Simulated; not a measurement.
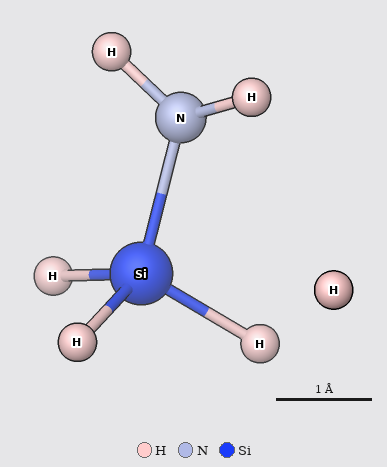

Fig. 1: The input geometry (ball-and-stick view, seen at a tilt).

**SiNH6: nudged elastic band**

- system: SiNH6, multiplicity 2
- method: UKS PBE0-D4/def2-SVP

### Input file
```yaml
crystal:
  periodic: [false, false, false]
  atoms:
    - {symbol: H, position_ang: [0.945606, -0.693227, 1.105243]}
    - {symbol: N, position_ang: [0.973777, 0.161078, 0.572213]}
    - {symbol: Si, position_ang: [-0.176810, 0.417266, -0.680821]}
    - {symbol: H, position_ang: [-1.478620, -2.297776, 1.090859]}
    - {symbol: H, position_ang: [1.253149, 0.934140, 1.154522]}
    - {symbol: H, position_ang: [-1.583110, 0.661239, -0.238931]}
    - {symbol: H, position_ang: [0.255498, 1.607961, -1.457414]}
    - {symbol: H, position_ang: [-0.189488, -0.790780, -1.545672]}
basis:
  gaussian: {orbitals: def2-SVP}
magnetization: {spin_polarized: true, initial_magnetization: 1}
hamiltonian: {xc: pbe0, dispersion: d4}
neb:
  images: 5
  climbing: true
  max_iterations: 40
  initial_path: idpp
  final_atoms:
    - {symbol: H, position_ang: [0.089759, -2.249702, 1.527810]}
    - {symbol: N, position_ang: [0.364274, 0.267867, 0.617903]}
    - {symbol: Si, position_ang: [-0.195349, 0.855602, -0.936101]}
    - {symbol: H, position_ang: [-0.002815, -2.958794, 1.749029]}
    - {symbol: H, position_ang: [0.817908, 1.001217, 1.167658]}
    - {symbol: H, position_ang: [-1.226606, 1.911428, -0.722268]}
    - {symbol: H, position_ang: [0.938137, 1.442170, -1.707212]}
    - {symbol: H, position_ang: [-0.785308, -0.269887, -1.696819]}
```

Run on 2 threads of Arm Neoverse V1, 23 GiB of memory available, shared host.

Launched with:
```bash
dft run in.yaml --threads 2 --pin off --events-out ev --progress --plain --max-ram 4352MiB
```

### Log
```
Functional definition: PBE0
  name "PBE0"
  cite "Adamo & Barone, J. Chem. Phys. 110, 6158 (1999) doi:10.1063/1.478522"
  cite "Perdew, Burke & Ernzerhof, Phys. Rev. Lett. 77, 3865 (1996) doi:10.1103/PhysRevLett.77.3865"
  parent pbe
  parameter a = 0.25
  parameter kappa = 0.804
  parameter beta = 0.06672455060314922
  exchange = (1 - a)*pbe_x(kappa = kappa, mu = beta*pi^2/3) + a*exact_x
  correlation = pbe_c(beta = beta)
661 factors; integrals over basis functions are off by at most 3.0e-4 eV
mean field evaluation 1: about -9449.5782 eV, gradient 3.4e1 eV
mean field evaluation 2: about -9444.2581 eV, gradient 4.7e1 eV
mean field evaluation 4: about -9454.1417 eV, gradient 5.2e-1 eV
mean field evaluation 8: about -9454.1495 eV, gradient 2.2e-2 eV
mean field evaluation 16: about -9454.1495 eV, gradient 3.1e-5 eV
mean field -9454.14948975 eV, -347.4335854957 hartree, gradient 3.1e-5 eV, S^2 0.750028; 0 other end points of the search recorded, 0 dependent functions left out
the calculation of the forces begins
reference -9454.14951882 eV, -347.4335865638 hartree; 14, 13 occupied and 48, 49 virtual orbitals, 661 factors
663 factors; integrals over basis functions are off by at most 3.6e-4 eV
mean field evaluation 32: about -9453.7263 eV, gradient 7.5e-5 eV
mean field -9453.72626297 eV, -347.4180321984 hartree, gradient 2.3e-5 eV, S^2 0.753885; 2 other end points of the search recorded, 0 dependent functions left out
[... from here on the field's lines of each further geometry are left out, up to the last ...]
WARN: NEB end point (image 0): max|allowed force component| = 2.518e-1 eV/Å (the criterion of neb.relax_end_points is 1.000e-2). That is over neb.f_tol: it is no minimum, so the barrier can be far off. Relax it first
WARN: NEB end point (image 6): max|allowed force component| = 5.353e-1 eV/Å (the criterion of neb.relax_end_points is 1.000e-2). That is over neb.f_tol: it is no minimum, so the barrier can be far off. Relax it first
NEB iter   1: max|band force component| = 4.846e0 eV/Å  barrier→ = 3.9312 eV  barrier← = 3.4956 eV  Δτ_max = 0.2000 Å  (385 SCF iters)
NEB iter   2: max|band force component| = 3.942e0 eV/Å  barrier→ = 3.1362 eV  barrier← = 2.7005 eV  Δτ_max = 0.2000 Å  (176 SCF iters)
NEB iter   3: max|band force component| = 3.381e0 eV/Å  barrier→ = 1.8537 eV  barrier← = 1.4180 eV  Δτ_max = 0.1999 Å  (164 SCF iters)
NEB iter   4: max|band force component| = 5.002e0 eV/Å  barrier→ = 1.4901 eV  barrier← = 1.0544 eV  Δτ_max = 0.0965 Å  (155 SCF iters)
NEB iter   5: max|band force component| = 1.785e0 eV/Å  barrier→ = 1.2552 eV  barrier← = 0.8195 eV  Δτ_max = 0.2000 Å  (142 SCF iters)
NEB iter   6: max|band force component| = 1.023e0 eV/Å  barrier→ = 0.5875 eV  barrier← = 0.1519 eV  Δτ_max = 0.0827 Å  (150 SCF iters)
NEB iter   7: max|band force component| = 2.816e0 eV/Å  barrier→ = 0.4827 eV  barrier← = 0.0471 eV  CI = image 3  Δτ_max = 0.2000 Å  (139 SCF iters)
NEB iter   8: max|band force component| = 1.316e0 eV/Å  barrier→ = 0.5511 eV  barrier← = 0.1155 eV  CI = image 3  Δτ_max = 0.2000 Å  (143 SCF iters)
NEB iter   9: max|band force component| = 9.281e-1 eV/Å  barrier→ = 0.5770 eV  barrier← = 0.1414 eV  CI = image 3  Δτ_max = 0.2000 Å  (140 SCF iters)
NEB iter  10: max|band force component| = 5.981e-1 eV/Å  barrier→ = 0.6652 eV  barrier← = 0.2295 eV  CI = image 3  Δτ_max = 0.0644 Å  (140 SCF iters)
NEB iter  11: max|band force component| = 3.935e-1 eV/Å  barrier→ = 0.6343 eV  barrier← = 0.1986 eV  CI = image 3  Δτ_max = 0.1577 Å  (142 SCF iters)
NEB iter  12: max|band force component| = 2.215e-1 eV/Å  barrier→ = 0.6212 eV  barrier← = 0.1856 eV  CI = image 3  Δτ_max = 0.0752 Å  (132 SCF iters)
NEB iter  13: max|band force component| = 3.840e-1 eV/Å  barrier→ = 0.6200 eV  barrier← = 0.1843 eV  CI = image 3  Δτ_max = 0.0372 Å  (132 SCF iters)
NEB iter  14: max|band force component| = 6.171e-2 eV/Å  barrier→ = 0.6122 eV  barrier← = 0.1766 eV  CI = image 3  Δτ_max = 0.0611 Å  (134 SCF iters)
NEB iter  15: max|band force component| = 8.476e-2 eV/Å  barrier→ = 0.6110 eV  barrier← = 0.1753 eV  CI = image 3  Δτ_max = 0.0304 Å  (139 SCF iters)
NEB iter  16: max|band force component| = 4.495e-2 eV/Å  barrier→ = 0.6097 eV  barrier← = 0.1741 eV  CI = image 3  Δτ_max = 0.0303 Å  (134 SCF iters)
NEB iter  17: max|band force component| = 4.495e-2 eV/Å  barrier→ = 0.6089 eV  barrier← = 0.1732 eV  CI = image 3  Δτ_max = 0.0605 Å  (30 SCF iters)
the calculation of the forces begins
reference -9453.69103949 eV, -347.4167377594 hartree; 14, 13 occupied and 48, 49 virtual orbitals, 661 factors
these checks for a lower state are left out or cut short: stability, starts, cluster_reference, orbital_swaps, neighbouring_geometries, increment
661 factors; integrals over basis functions are off by at most 8.3e-4 eV
mean field -9453.26915308 eV, -347.4012337196 hartree, gradient 2.7e-6 eV, S^2 0.752316; 0 other end points of the search recorded, 0 dependent functions left out
the calculation of the forces begins
reference -9453.26918062 eV, -347.4012347318 hartree; 14, 13 occupied and 48, 49 virtual orbitals, 661 factors
NEB iter  18: max|band force component| = 4.495e-2 eV/Å  barrier→ = 0.6082 eV  barrier← = 0.1726 eV  CI = image 3  CI's point: of a kind that is not told: the force calls were inconclusive, a negative curvature could not be distinguished from the path's own, the only one lies far off the path, or fixed occupations may fill a level only in part  Δτ_max = 0.0000 Å  (2002 SCF iters)
```

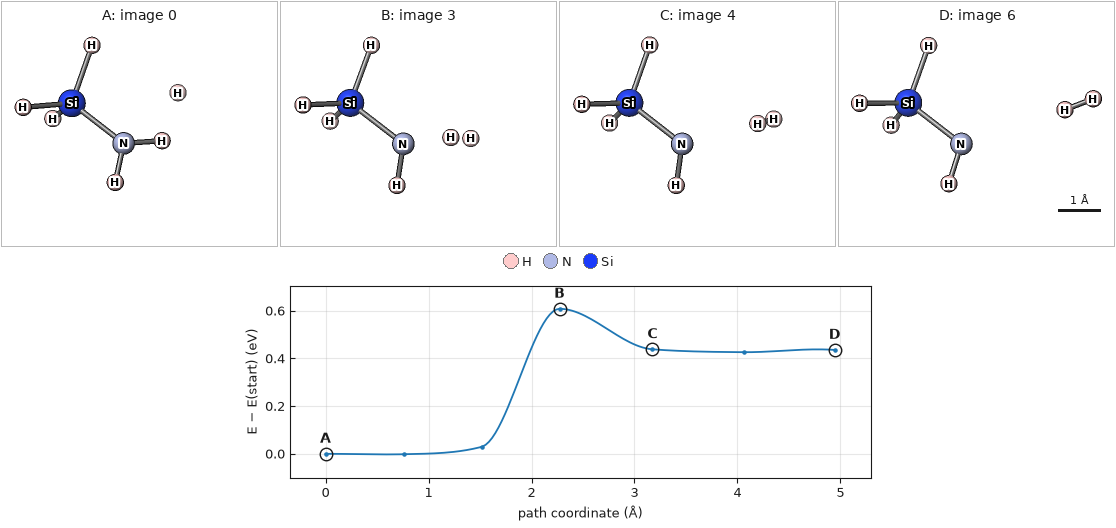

Fig. 2: Images of the last band (counted from 0; ball-and-stick, seen at a tilt) above the energy along the path; the line is a cubic interpolation that uses the forces. The highest image is number 3, 0.608 eV above the start and 0.173 eV above the end (the climbing image); the end lies 0.436 eV above the start. The path is 4.95 Å long. The band converged in 18 iterations. The end points carry forces over 0.1 eV/Å, so they aren't fully relaxed minima and the barriers are approximate.

```
Total energy: -9453.62583135 eV, -347.4143414043 hartree
Atom 0 at     0.438284    -1.226606     1.008593 Å, force     0.004628     0.003166     0.009512 eV/Å
Atom 1 at     0.880625     0.018988     0.475044 Å, force     0.023741    -0.021641    -0.027405 eV/Å
Atom 2 at    -0.287802     0.496218    -0.764865 Å, force    -0.010487    -0.038291     0.008335 eV/Å
Atom 3 at    -0.082577    -1.792900     1.394278 Å, force    -0.001816     0.000520    -0.002313 eV/Å
Atom 4 at     0.821444     0.589666     1.326216 Å, force    -0.013493     0.019200     0.023575 eV/Å
Atom 5 at    -1.665434     0.807780    -0.266744 Å, force     0.003331     0.027055    -0.003053 eV/Å
Atom 6 at     0.272099     1.720106    -1.417802 Å, force    -0.011924     0.004793     0.005322 eV/Å
Atom 7 at    -0.376637    -0.613351    -1.754722 Å, force     0.006021     0.005198    -0.013972 eV/Å
Dipole moment:    -0.133502     0.180405     0.121244 e Å
```

### The last band as extended XYZ (Å, eV, eV/Å)
```
8
Properties=species:S:1:pos:R:3:forces:R:3 image=0 energy=-9454.23399
H     0.9456   -0.6932    1.1052    0.0001  -0.2518   0.1637
N     0.9738    0.1611    0.5722    0.1505  -0.0242  -0.0954
Si   -0.1768    0.4173   -0.6808   -0.0723   0.0099  -0.0488
H    -1.4786   -2.2978    1.0909    0.0021   0.0033  -0.0010
H     1.2531    0.9341    1.1545    0.0905   0.2230   0.1782
H    -1.5831    0.6612   -0.2389   -0.1781   0.0332   0.0096
H     0.2555    1.6080   -1.4574    0.0263   0.1261  -0.0975
H    -0.1895   -0.7908   -1.5457   -0.0191  -0.1195  -0.1089
8
Properties=species:S:1:pos:R:3:forces:R:3 image=1 energy=-9454.23578
H     0.7635   -0.7537    1.0429   -0.0008   0.0110  -0.0204
N     0.8628    0.1338    0.5614   -0.0072  -0.0430  -0.0011
Si   -0.2151    0.5034   -0.7436    0.0007  -0.0053   0.0020
H    -0.9490   -2.5799    1.4118   -0.0073  -0.0027  -0.0014
H     1.1071    0.8622    1.2221    0.0155   0.0423   0.0192
H    -1.6369    0.8227   -0.3726    0.0000  -0.0030   0.0011
H     0.3220    1.6935   -1.4701   -0.0024   0.0010   0.0010
H    -0.2544   -0.6821   -1.6520    0.0015  -0.0002  -0.0004
8
Properties=species:S:1:pos:R:3:forces:R:3 image=2 energy=-9454.20477
H     0.7024   -0.9305    0.8528    0.0519   0.0674  -0.0213
N     0.7769    0.0332    0.5365   -0.0208  -0.0069  -0.0020
Si   -0.2694    0.5261   -0.7570    0.0038   0.0062   0.0068
H    -0.4026   -2.2713    1.5510   -0.0586  -0.0768   0.0416
H     0.9036    0.6488    1.3334    0.0273   0.0033  -0.0148
H    -1.6740    0.8897   -0.3649   -0.0077  -0.0075  -0.0106
H     0.3107    1.7225   -1.4387   -0.0026   0.0096   0.0024
H    -0.3476   -0.6187   -1.7132    0.0068   0.0047  -0.0021
8
Properties=species:S:1:pos:R:3:forces:R:3 image=3 energy=-9453.62581
H     0.4383   -1.2266    1.0086    0.0046   0.0032   0.0095
N     0.8806    0.0190    0.4750    0.0237  -0.0216  -0.0274
Si   -0.2878    0.4962   -0.7649   -0.0105  -0.0383   0.0083
H    -0.0826   -1.7929    1.3943   -0.0018   0.0005  -0.0023
H     0.8214    0.5897    1.3262   -0.0135   0.0192   0.0236
H    -1.6654    0.8078   -0.2667    0.0033   0.0271  -0.0031
H     0.2721    1.7201   -1.4178   -0.0119   0.0048   0.0053
H    -0.3766   -0.6134   -1.7547    0.0060   0.0052  -0.0140
8
Properties=species:S:1:pos:R:3:forces:R:3 image=4 energy=-9453.79569
H     0.5046   -1.7355    1.1845    0.0007  -0.0244   0.0111
N     0.9038    0.3450    0.4470    0.0225   0.0026   0.0127
Si   -0.3132    0.6169   -0.8026   -0.0112   0.0170  -0.0087
H     0.0548   -2.2997    1.4403   -0.0044  -0.0214   0.0089
H     0.7593    0.9348    1.2773   -0.0052   0.0169  -0.0147
H    -1.6930    0.8437   -0.2649   -0.0007  -0.0001  -0.0003
H     0.1101    1.8436   -1.5528   -0.0041   0.0044  -0.0069
H    -0.3264   -0.5490   -1.7287    0.0023   0.0050  -0.0022
8
Properties=species:S:1:pos:R:3:forces:R:3 image=5 energy=-9453.80780
H     0.6353   -2.0422    1.3028    0.0004  -0.0027   0.0015
N     0.6135    0.3330    0.5434    0.0142   0.0124   0.0384
Si   -0.3941    0.7453   -0.8468   -0.0090   0.0070  -0.0074
H     0.5084   -2.7636    1.5213    0.0018  -0.0011   0.0016
H     0.6974    1.1196    1.2026   -0.0082  -0.0205  -0.0305
H    -1.7765    1.0935   -0.3829    0.0003   0.0032   0.0003
H     0.1754    1.9307   -1.5662   -0.0006  -0.0001  -0.0004
H    -0.4594   -0.4164   -1.7741    0.0010   0.0019  -0.0035
8
Properties=species:S:1:pos:R:3:forces:R:3 image=6 energy=-9453.79836
H     0.9139   -2.2170    1.2858   -0.1206   0.5353  -0.1121
N     0.2865    0.3177    0.6350    0.0949  -0.2805   0.1204
Si   -0.5181    0.8211   -0.8390   -0.0395  -0.0319  -0.1016
H     1.0744   -2.9328    1.4345    0.1147  -0.5087   0.1069
H     0.4987    1.1079    1.2485    0.0541   0.1859   0.1553
H    -1.8291    1.4445   -0.4975   -0.1312   0.0751   0.0165
H     0.3131    1.8220   -1.5674    0.0653   0.1102  -0.0819
H    -0.7393   -0.3635   -1.7000   -0.0378  -0.0853  -0.1034
```

### Summary

```csv
quantity,value
outcome,converged
"highest image above the start",0.608 eV
"highest image above the end",0.173 eV
dipole moment (one image of the band),1.23 D
wall time,2.8 min (CPU time 5.5 min)
peak memory,0.41 GiB
```
